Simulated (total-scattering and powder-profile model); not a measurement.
# Ca₂Pb: one structure, two pair distribution functions

Ca₂Pb (space group Pnma, No. 62); a = 7.990 Å, b = 5.128 Å and c = 9.574 Å (computed by DFT). Both functions were computed from this structure, cut at Q = 25 Å⁻¹.

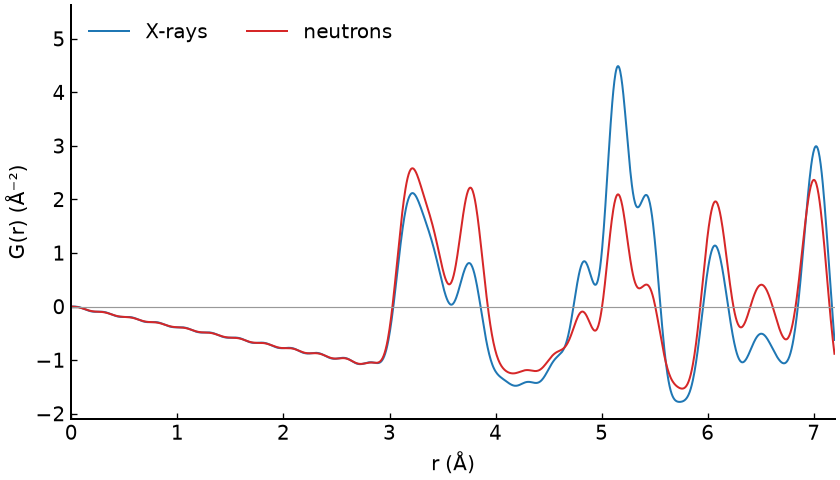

Every pair of atoms contributes at the same distance to both curves, but not with the same weight, since it counts by the product of what both atoms scatter. Pb–Pb pairs, nearest at 4.85 Å, have a weight of 4.07 with X-rays and 2.25 with neutrons (1 would be a pair of average scatterers). X-rays weigh atoms by their electrons (Pb 82 and Ca 20), neutrons by nuclear scattering lengths (Pb 9.4 fm and Ca 4.7 fm). The structure is taken as given: this run doesn't tell whether it is the form that the compound takes at room conditions.
